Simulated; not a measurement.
## What other settings do to the phonons of MgRh (Pm-3m)

Aim: a phonon run on MgRh (Pm-3m) at the usual settings, then tests of other inputs against it.

Method: DFT PBEsol, scalar-relativistic, plane waves, PAW.

## (1) Set-up

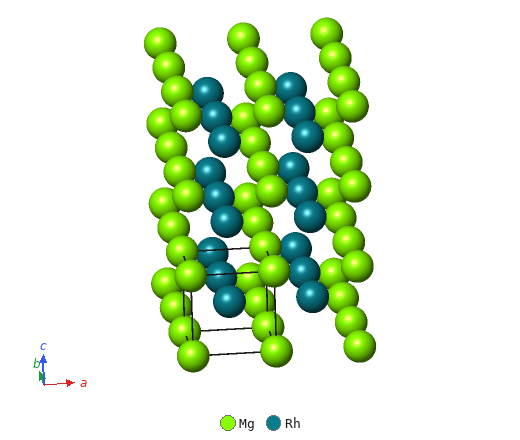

Start, viewed slightly off an axis; magnesium green, rhodium blue. 2×3×3 cells are drawn. Some periodic images of atoms are drawn too.

## (2) Zone-centre response

The cell comes from relaxations at this level that are not shown. The zone centre comes first: it holds the modes that light can see, as far as symmetry allows. No field response is asked, since the mesh shows no gap.

Contents of input.yaml:

```yaml
crystal:
  lattice:
    - [3.0819621163, 0.0, 0.0]
    - [0.0, 3.0819621163, 0.0]
    - [0.0, 0.0, 3.0819621163]
  atoms:
    - { symbol: Mg, position: [0.0, 0.0, 0.0] }
    - { symbol: Rh, position: [0.5, 0.5, 0.5] }
kpoints:
  mp_grid: { grid: [12, 12, 12] }
hamiltonian:
  xc: pbesol
scf:
  occupations: { method: methfessel_paxton, width: 0.15 }
output:
  eigenvalues: true
phonons:
  method: dfpt
```

Run with:

```sh
$ dft run input.yaml --threads 4 --pin off --max-ram 7168MiB --backend cpu --events-out ev --progress --plain --runs-dir out
```

Numbers of over 12 decimals in the logs are rounded to 6 here.

Output:

```text
Engine: dft, x86_64-unknown-linux-gnu
Pseudopotentials: kind: paw
Pseudopotential: Mg, paw, valence charge 10, recommended cutoff 420 eV (normal), Mg.paw
Pseudopotential: Rh, paw, valence charge 17, recommended cutoff 420 eV (normal), Rh.paw
Functional definition: PBEsol
  exchange = pbesol_x
  correlation = pbesol_c
Crystal: 2 atoms, lattice volume = 29.274 Å³
Basis set: ecut = 420 eV, 587 PW (Γ), exchange–correlation on 48×48×48 points (8 copies of the dense FFT grid, shifted against one another)
Bands: 18, of which v1, the nominal top of the filled ones, is band 14 counted from 1 (13 counted from 0)
Symmetry: 48 space group operations
k-points: 196 of 1728 (irreducible under 8 space group operations, time reversal used)
Non-local potential: Mg, projectors of the file, l = 0: 3, l = 1: 2, l = 2: 1
Non-local potential: Rh, projectors of the file, l = 0: 3, l = 1: 2, l = 2: 2, l = 3: 1
PAW form: soft (Blöchl's): semilocal exchange-correlation on the pseudo side does not see the compensation charge
PAW frozen core: Mg, regenerated for the run's functional, and the local potential with it (the file was generated under x = pbe(κ = 0.804, μ = 0.219515), c = pbe(β = 0.066725))
PAW frozen core: Rh, regenerated for the run's functional, and the local potential with it (the file was generated under x = pbe(κ = 0.804, μ = 0.219515), c = pbe(β = 0.066725))
PAW one-centre angular grid: Mg, 110 points (default); XC on 64 Gauss nodes
PAW one-centre angular grid: Rh, 590 points (default); XC on 64 Gauss nodes
Initial density: superposition of atomic densities (neutral atoms: chi_scale 0, normalization atom), corrected by the library's trained network
Initial wavefunctions: pseudopotential atomic-orbital guess
Functional: x = pbesol(κ = 0.804, μ = 0.123457), c = pbesol(β = 0.046)
SCF iter   1: F=—  HF=-8251.564294 eV  |F-HF|=—  |Δ(HF+E_count)|=         —  Δρ=6.18e-3  dr2=8.30e-3  ethr=1.77e-3  ⟨swp⟩=4.9  Hψ=14862  notcnv=0
preconditioner: auto → none  [metal: Δε(μ)=0.019 eV  Ē_g=9.029 eV  σ=0.150 eV  W_gap=0.11  n_scr=6 (ndim 8)  ℏωp=22.8 eV  f_vac=0.000  D(μ)=0.86/eV (n_scr^D=6)  sad-step TF]
SCF iter   2: F=—  HF=-8251.563611 eV  |F-HF|=—  |Δ(HF+E_count)|=   6.83e-4  S|Δr|=    0.00e0  Δρ=3.07e-3  dr2=2.20e-3  ethr=3.07e-5  ⟨swp⟩=2.3  Hψ=6295  notcnv=0
SCF iter   3: F=—  HF=-8251.563096 eV  |F-HF|=—  |Δ(HF+E_count)|=   5.15e-4  S|Δr|=    0.00e0  Δρ=3.11e-4  dr2=1.53e-5  ethr=8.16e-6  ⟨swp⟩=2.2  Hψ=4673  notcnv=0
SCF iter   4: F=—  HF=-8251.563089 eV  |F-HF|=—  |Δ(HF+E_count)|=   6.73e-6  S|Δr|=    0.00e0  Δρ=7.17e-5  dr2=6.71e-7  ethr=5.68e-8  ⟨swp⟩=2.6  Hψ=5863  notcnv=0
SCF iter   5: F=—  HF=-8251.563091 eV  |F-HF|=—  |Δ(HF+E_count)|=   2.41e-6  S|Δr|=    0.00e0  Δρ=1.18e-5  dr2=1.23e-8  ethr=2.48e-9  ⟨swp⟩=2.0  Hψ=5445  notcnv=0
SCF iter   6: F=—  HF=-8251.563091 eV  |F-HF|=—  |Δ(HF+E_count)|=   3.88e-9  S|Δr|=    0.00e0  Δρ=1.51e-6  dr2=3.96e-10  ethr=4.55e-11  ⟨swp⟩=2.1  Hψ=5715  notcnv=0
SCF iter   7: F=-8251.563091 eV  HF=-8251.563091 eV  |F-HF|=1.09e-11  |Δ(HF+E_count)|=  2.04e-10  S|Δr|=    0.00e0  Δρ=2.30e-7  dr2=5.69e-12  ethr=1.00e-12  ⟨swp⟩=4.7  Hψ=18590  notcnv=0
SCF 1 converged in 7 iterations: F = -8251.563091 eV  dr2 = 5.69e-12
  greatest PAW one-centre occupation: 1.000 electrons in one spin orbital (limit 2), on the Mg atom at site 0 (counted from 0), in its partial waves of l = 0
DFPT response loops at Γ: preconditioner auto → Kerker (q_TF=auto, 2.692 Å⁻¹) (partly filled bands, converged f_vac=0.000); β = 1.00, the filter's whole step (`scf.mixing.beta` (0.50) is not read by the response loops under this deck's `scf.mixing.preconditioner`; to damp them name `kerker` or `kerker_dos`, under which they read `scf.mixing.beta`, and type it under 1.00, their step now; both keys bind the ground state too); Broyden in place of MSR1
SCF converged after 7 iterations
Stability not checked: this state was not tested for a lower state beside it, because cold or Methfessel-Paxton smearing, or corrected tetrahedra, fill the levels in a way that the test cannot read (fill_not_monotonic; see scf.lower_state_search)
Free energy (F): -8251.563091 eV
Harris-Foulkes:  -8251.563091 eV  (|F-HF|=1.09e-11)
Internal energy: -8251.565796 eV  (E = F + TS)
E sigma→0 (E₀):  -8251.563768 eV
Entropy (-TS):   0.002704 eV (1.352 meV/atom)
Fermi energy:    14.063097 eV
--- Per-component energies (eV) ---
  E_band       = -457.521948
  E_kinetic    = 653.661463
  E_local      = -3228.148151  (includes V_loc(G=0)·N_el)
  E_nonlocal   = 455.430281
  E_hartree    = 1138.645749
  E_xc         = -250.330772
  E_vxc        = -316.531559  (∫ρ·V_xc dr)
  E_paw        = -3805.806654  (= ΣΔE_a)
  E_vpaw       = -299.226450  (= ΣTr[D̂ρ^β])
  E_aug_tail   = 0.000849  (compensation charges beyond the density's cutoff)
  E_ewald      = -3215.353624
  E_core_change = 0.335062  (= ΣΔE_core)
  E_smearing   = 0.002704  (= −TS)
  E_closure    = -0.000000  (closes the sum)
  Σ components = -8251.563091   (vs F -8251.563091, Δ=0.00e0)
--- Band table (eV; the first three rows and the last of 196) ---
  k-point 0: bands = [... 10 lower, 11.0927, 13.8891, 13.8891, 13.8891, 22.4692, 22.4692, 22.4692, 25.6490]
  k-point 1: bands = [... 10 lower, 11.1517, 13.8038, 13.8038, 13.8986, 21.5868, 22.6533, 22.6533, 25.4776]
  k-point 2: bands = [... 10 lower, 11.3101, 13.5831, 13.5831, 13.9248, 19.9960, 23.1649, 23.1649, 25.0247]
  k-point 195: bands = [... 10 lower, 10.9083, 14.8410, 14.8410, 18.6796, 18.6796, 18.6796, 21.6746, 23.3703]
--- Phonons (Γ-DFPT): 2 representative perturbations + reference, on 196 of 1728 k-points (Σ response iterations 7) ---
  k mesh reduced under 8 symmetry operations, with k and −k counted as one. Each operation leaves every solved perturbation unchanged. A smaller set is not used because it would not reduce the number of displacements times k-points to solve
  ASR residual: 1.980e-4 → 0.000e0 eV/Å²; symmetrization residual: 2.775e-6 eV/Å²
  ASR residual per site (eV/Å²): 1.98e-4 9.64e-5
  Γ frequencies (cm⁻¹): 0.00 0.00 0.00 286.42 286.42 286.42
  non-analytic LO–TO correction: not included (Born effective charges unavailable; polar crystals: no LO–TO splitting at Γ)
```

It took 11 s on 4 threads of Intel Xeon Platinum 8488C (Sapphire Rapids), shared host; peak memory 0.62 GiB.

Reading the cycles: dr2 is the Hartree energy of the density residual (eV), the measure of convergence; HF is the Harris–Foulkes estimate of the energy, which meets the free energy F at convergence.

Numbers from this step:

* volume per atom: 14.64 Å³
* gap on the k-mesh: 0 eV
* sum-rule residual before enforcement: 1.98e-4 eV/Å²
* point group: m-3m
* highest optical mode at the zone centre (no LO-TO term): 286.4 cm⁻¹
* lowest optical zone-centre mode: 286.4 cm⁻¹

Patterns of degenerate modes are one choice out of their space. Modes at Γ, with each element's share of the kinetic energy:

| mode | frequency (cm⁻¹) | symmetry | Mg % | Rh % |
| --- | --- | --- | --- | --- |
| 1 | 0.0 | acoustic | 19 | 81 |
| 2 | 0.0 | acoustic | 19 | 81 |
| 3 | 0.0 | acoustic | 19 | 81 |
| 4 | 286.4 | T1u | 81 | 19 |
| 5 | 286.4 | T1u | 81 | 19 |
| 6 | 286.4 | T1u | 81 | 19 |

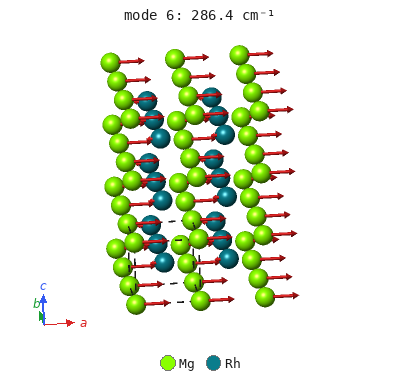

Displacement patterns of mode 6 at Γ; arrows are exaggerated. 2×3×3 cells are drawn. Some periodic images of atoms are drawn too.

Before it was imposed, the acoustic sum rule was missed by 2.0e-4 eV/Å². Small misses are needed for a sound result but don't prove that mesh and cutoff are converged. The lowest optical mode is real, 286 cm⁻¹.

## (3) Response at finite wavevector

Stability and thermal properties need the whole zone. Linear response on a 4×4×4 q mesh gives force constants as far as a supercell of that size would.

Changes to input.yaml since step 2:

```diff
@@ -18 +18,8 @@
   method: dfpt
+  qmesh: [4, 4, 4]
+  temperatures: { t_max: 1000, t_step: 50 }
+  qpath:
+    path:
+      - [[0.0, 0.0, 0.0], [0.0, 0.5, 0.0], [0.5, 0.5, 0.0], [0.0, 0.0, 0.0], [0.5, 0.5, 0.5], [0.0, 0.5, 0.0]]
+      - [[0.5, 0.5, 0.5], [0.5, 0.5, 0.0]]
+    npoints: 10
```

Output:

```text
[...]
Crystal: 2 atoms, lattice volume = 29.274 Å³
Basis set: ecut = 420 eV, 587 PW (Γ), exchange–correlation on 48×48×48 points (8 copies of the dense FFT grid, shifted against one another)
Bands: 18, of which v1, the nominal top of the filled ones, is band 14 counted from 1 (13 counted from 0)
Symmetry: 48 space group operations
k-points: 84 of 1728
[...]
SCF iter   1: F=—  HF=-8251.564288 eV  |F-HF|=—  |Δ(HF+E_count)|=         —  Δρ=6.18e-3  dr2=8.30e-3  ethr=1.77e-3  ⟨swp⟩=4.9  Hψ=6376  notcnv=0
[...]
SCF iter   7: F=-8251.563091 eV  HF=-8251.563091 eV  |F-HF|=9.09e-12  |Δ(HF+E_count)|=  1.51e-10  S|Δr|=    0.00e0  Δρ=1.99e-7  dr2=4.38e-12  ethr=1.00e-12  ⟨swp⟩=4.7  Hψ=7886  notcnv=0
SCF 1 converged in 7 iterations: F = -8251.563091 eV  dr2 = 4.38e-12
[...]
phonons: the bands overlap, so this run is a metal and interpolates without the dipole-dipole term. If the crystal is really an insulator or semiconductor, its LO-TO splitting is missing
NSCF: frozen V_eff on 84 k-points
WARN: eigensolver did not converge in 4 slots of this pass, the one above among them; of largest residual over every band (k=26): 1 band(s) unlocked (lowest unlocked band 17, counted from 0; max residual 2.60e-4 eV among the unlocked bands, 2.60e-4 eV over every band); of lowest unlocked band (k=23): band 17
[...]
DFPT response loops at q = (0, 0, 0) (fractional): preconditioner auto → Kerker (q_TF=auto, 2.692 Å⁻¹) (partly filled bands, converged f_vac=0.000); β = 1.00, the filter's whole step (`scf.mixing.beta` (0.50) is not read by the response loops under this deck's `scf.mixing.preconditioner`; to damp them name `kerker` or `kerker_dos`, under which they read `scf.mixing.beta`, and type it under 1.00, their step now; both keys bind the ground state too); Broyden in place of MSR1
[...]
SCF converged after 7 iterations
[...]
Free energy (F): -8251.563091 eV
[...]
Internal energy: -8251.565796 eV  (E = F + TS)
E sigma→0 (E₀):  -8251.563768 eV
Entropy (-TS):   0.002704 eV (1.352 meV/atom)
Fermi energy:    14.063097 eV
[...]
--- Band table (eV; the first three rows and the last of 84) ---
  k-point 0: bands = [... 10 lower, 11.0927, 13.8891, 13.8891, 13.8891, 22.4692, 22.4692, 22.4692, 25.6490]
  k-point 1: bands = [... 10 lower, 11.1517, 13.8038, 13.8038, 13.8986, 21.5868, 22.6533, 22.6533, 25.4776]
  k-point 2: bands = [... 10 lower, 11.3101, 13.5831, 13.5831, 13.9248, 19.9960, 23.1649, 23.1649, 25.0247]
  k-point 83: bands = [... 10 lower, 10.9083, 14.8410, 14.8410, 18.6796, 18.6796, 18.6796, 21.6746, 23.3703]
--- Phonons (Γ-DFPT): 2 representative perturbations + reference (Σ response iterations 7) ---
  ASR residual: 1.751e-4 → 0.000e0 eV/Å²; symmetrization residual: 1.819e-6 eV/Å²
  ASR residual per site (eV/Å²): 1.75e-4 1.02e-4
  Γ frequencies (cm⁻¹): 0.00 0.00 0.00 286.42 286.42 286.42
--- Phonons (arbitrary-q DFPT): 10 irreducible q on the 4×4×4 mesh ---
  q = [0.0000, 0.0000, 0.0000] (star 1, of the zone-centre solve; hermiticity 6.13e-7, symmetrization 1.50e-12): -0.00 0.00 0.00 286.42 286.42 286.42
  q = [0.0000, 0.0000, 0.2500] (star 6, 4 solved perturbations in 1848 linear systems a pass and spin channel, the states on 588 of 1728 k-point pairs; hermiticity 4.12e-7, symmetrization 2.13e-13): 88.47 88.47 107.11 275.79 275.79 309.84
[...]
q = [0.0000, 0.2500, -0.5000] (star 12, 6 solved perturbations on 588 of 1728 k-point pairs; hermiticity 2.51e-7, symmetrization 3.04e-14): 106.37 115.37 142.94 256.75 300.85 330.21
[...]
sum rule: each row above includes the acoustic sum rule's correction from the zone centre's row sums; it moved no ω² by more than (1.40 cm⁻¹)²
  mesh force constants: q→R imaginary residual 3.43e-18; ASR residual 1.751e-4 → 0.000e0 eV/Å²; symmetrization residual 5.329e-15 eV/Å²
  interpolated dispersion: 62 rows × 6 modes
  density of states and harmonic sums: on the 20×20×20 q-mesh, interpolated from the force constants of a 4×4×4 supercell (no non-analytic term)
  largest difference from the sums on the solved wave vectors: F 1.25e-2 eV, S 1.65e-5 and C_V 4.01e-6 eV/K
  zero-point energy: 0.076511 eV/cell   skipped modes (ω ≤ 0): 3   left out of the sums: 6.25e-5 of the cell's modes: C_V's classical limit lies that fraction below 3 k_B per atom; for a crystal, a wire or a layer, F and S can be off by more, and a phonons.interpolated_qmesh denser along its periods is the remedy for the sampling
```

Elapsed: 4.6 min, on 4 threads; peak memory 1.5 GiB.

This step gave:

```yaml
sum_rule_residual_before_enforcement: 1.75e-4 eV/Å²
lowest_frequency_on_the_path: 0 cm⁻¹
highest_frequency_on_the_path_or_at_a_solved_wavevector: 337.7 cm⁻¹
mean_frequency: 205.7 cm⁻¹
debye_temperature_second_moment: 421 K
logarithmic_mean_frequency: 180.5 cm⁻¹
lowest_mode_on_the_q_mesh_acoustic_modes_at_gamma_apart: 59.76 cm⁻¹
zero_point_energy_per_atom: 38.26 meV
heat_capacity_at_300_k: 22.70 J/(mol atoms K)
vibrational_entropy_at_300_k: 29.71 J/(mol atoms K)
edges_of_the_widest_gap_between_branches_on_path_and_mesh: 150, 254.9 cm⁻¹
```

Frequencies (cm⁻¹) solved at each irreducible wavevector; negative means imaginary. Frequencies by wavevector, by row:

| q in reciprocal lattice units | star | mode 1 | mode 2 | mode 3 | mode 4 | mode 5 | mode 6 |
| --- | --- | --- | --- | --- | --- | --- | --- |
| 0 0 0 | 1 | 0 | 0 | 0 | 286.4 | 286.4 | 286.4 |
| 0 0 0.25 | 6 | 88.5 | 88.5 | 107.1 | 275.8 | 275.8 | 309.8 |
| 0 0 -0.5 | 3 | 137.9 | 137.9 | 145.1 | 259.5 | 259.5 | 337.7 |
| 0 0.25 0.25 | 12 | 59.8 | 113.5 | 141.8 | 267.5 | 297.7 | 306.3 |
| 0 0.25 -0.5 | 12 | 106.4 | 115.4 | 142.9 | 256.8 | 300.9 | 330.2 |
| 0 -0.5 -0.5 | 3 | 71.2 | 71.2 | 149.8 | 254.9 | 330.8 | 330.8 |
| 0.25 0.25 0.25 | 8 | 103.6 | 103.6 | 138.9 | 294.8 | 299.5 | 299.5 |
| 0.25 0.25 -0.5 | 12 | 106 | 117.9 | 140.4 | 290.2 | 300.4 | 326.6 |
| 0.25 -0.5 -0.5 | 6 | 105.1 | 105.1 | 147.1 | 289.6 | 325.6 | 325.6 |
| -0.5 -0.5 -0.5 | 1 | 134.1 | 134.1 | 134.1 | 320.9 | 320.9 | 320.9 |

Symmetry leaves 10 wavevectors to solve. The lowest mode among them, the acoustic zeros apart, lies at q = (0, 0.25, 0.25) and is real, 59.8 cm⁻¹.

## (4) Test: SCF threshold 0.001 eV

The change under test: SCF threshold 0.001 eV. Left out, the threshold of a response run is 1e-10 eV or tighter, since second derivatives need a tighter ground state than energies do; the typed value is looser. Against the base run the input also has a 2×2×2 q mesh and a cap on SCF iterations.

Changes to input.yaml since step 3:

```diff
@@ -14,2 +14,4 @@
   occupations: { method: methfessel_paxton, width: 0.15 }
+  max_iter: 60
+  convergence: { dr2_threshold: 0.001 }
 output:
@@ -18,3 +20,3 @@
   method: dfpt
-  qmesh: [4, 4, 4]
+  qmesh: [2, 2, 2]
   temperatures: { t_max: 1000, t_step: 50 }
```

Output:

```text
[...]
Crystal: 2 atoms, lattice volume = 29.274 Å³
Basis set: ecut = 420 eV, 587 PW (Γ), exchange–correlation on 48×48×48 points (8 copies of the dense FFT grid, shifted against one another)
Bands: 18, of which v1, the nominal top of the filled ones, is band 14 counted from 1 (13 counted from 0)
Symmetry: 48 space group operations
k-points: 84 of 1728
[...]
SCF iter   1: F=—  HF=-8251.564286 eV  |F-HF|=—  |Δ(HF+E_count)|=         —  Δρ=6.18e-3  dr2=8.30e-3  ethr=1.77e-3  ⟨swp⟩=4.9  Hψ=6376  notcnv=0
[...]
SCF iter   4: F=-8251.563091 eV  HF=-8251.563091 eV  |F-HF|=9.61e-8  |Δ(HF+E_count)|=   3.98e-6  S|Δr|=    0.00e0  Δρ=7.27e-5  dr2=6.83e-7  ethr=5.73e-8  ⟨swp⟩=11.0  Hψ=12897  notcnv=0
SCF 1 converged in 4 iterations: F = -8251.563091 eV  dr2 = 6.83e-7
  Residual-converged pass: ⟨swp⟩=1.1  Hψ=1860  notcnv=0  max |occ|·‖R‖ = 7.0e-9 eV (tolerance 1.0e-8 eV)  dr2=6.83e-7  dr2_onsite=2.45e-7  max |Δocc| = 3.8e-13
[...]
SCF converged after 4 iterations
[...]
Free energy (F): -8251.563091 eV
[...]
Internal energy: -8251.565796 eV  (E = F + TS)
E sigma→0 (E₀):  -8251.563767 eV
Entropy (-TS):   0.002705 eV (1.352 meV/atom)
Fermi energy:    14.063325 eV
[...]
--- Band table (eV; the first three rows and the last of 84) ---
  k-point 0: bands = [... 10 lower, 11.0929, 13.8895, 13.8895, 13.8895, 22.4693, 22.4693, 22.4693, 25.6491]
  k-point 1: bands = [... 10 lower, 11.1519, 13.8041, 13.8041, 13.8990, 21.5869, 22.6534, 22.6534, 25.4777]
  k-point 2: bands = [... 10 lower, 11.3102, 13.5834, 13.5834, 13.9251, 19.9961, 23.1650, 23.1650, 25.0248]
  k-point 83: bands = [... 10 lower, 10.9085, 14.8413, 14.8413, 18.6796, 18.6796, 18.6796, 21.6750, 23.3704]
[...]
ASR residual: 6.829e-2 → 0.000e0 eV/Å²; symmetrization residual: 1.175e-7 eV/Å²
  ASR residual per site (eV/Å²): 3.15e-2 6.83e-2
  Γ frequencies (cm⁻¹): 0.00 0.00 0.00 286.42 286.42 286.42
--- Phonons (arbitrary-q DFPT): 4 irreducible q on the 2×2×2 mesh ---
[...]
interpolated dispersion: 62 rows × 6 modes
[...]
```

Elapsed: 44 s, on 4 threads; peak memory 0.8 GiB; 2.5 min of CPU time.

This step gave:

```yaml
sum_rule_residual_before_enforcement: 0.06829 eV/Å²
highest_frequency_on_the_path_or_at_a_solved_wavevector: 337.6 cm⁻¹
mean_frequency: 206 cm⁻¹
lowest_mode_on_the_q_mesh_acoustic_modes_at_gamma_apart: 71.2 cm⁻¹
edges_of_the_widest_gap_between_branches_on_path_and_mesh: 149.8, 254.9 cm⁻¹
```

Frequencies (cm⁻¹) solved at each irreducible wavevector; negative means imaginary. Frequencies by wavevector, by row:

```csv
q in reciprocal lattice units,star,mode 1,mode 2,mode 3,mode 4,mode 5,mode 6
0 0 0,1,0,0,0,286.4,286.4,286.4
0 0 -0.5,3,137.9,137.9,145,259.5,259.5,337.6
0 -0.5 -0.5,3,71.2,71.2,149.8,254.9,330.8,330.8
-0.5 -0.5 -0.5,1,134,134,134,320.9,320.9,320.9
```

Patterns of degenerate modes are one choice out of their space. The modes at Γ (shares of kinetic energy by element, %):

(Unchanged from step 2.)

With SCF threshold 0.001 eV the modes at Γ move by less than 0.1 cm⁻¹. The program converged the ground state far past the typed threshold, as a response run does, so the frequencies hardly move; the sum-rule residuals can still show it.

[end of part 1 of 2]

[Logs are printed without paths, hosts, clocks, repeated set-up lines and the standing remarks that a program may print on its own settings, such as how far it seeks lower states.]

[Hosts, paths, dates, database ids (printed as entryN), source tags and the programs' standing remarks are cut or masked in the printed files.]
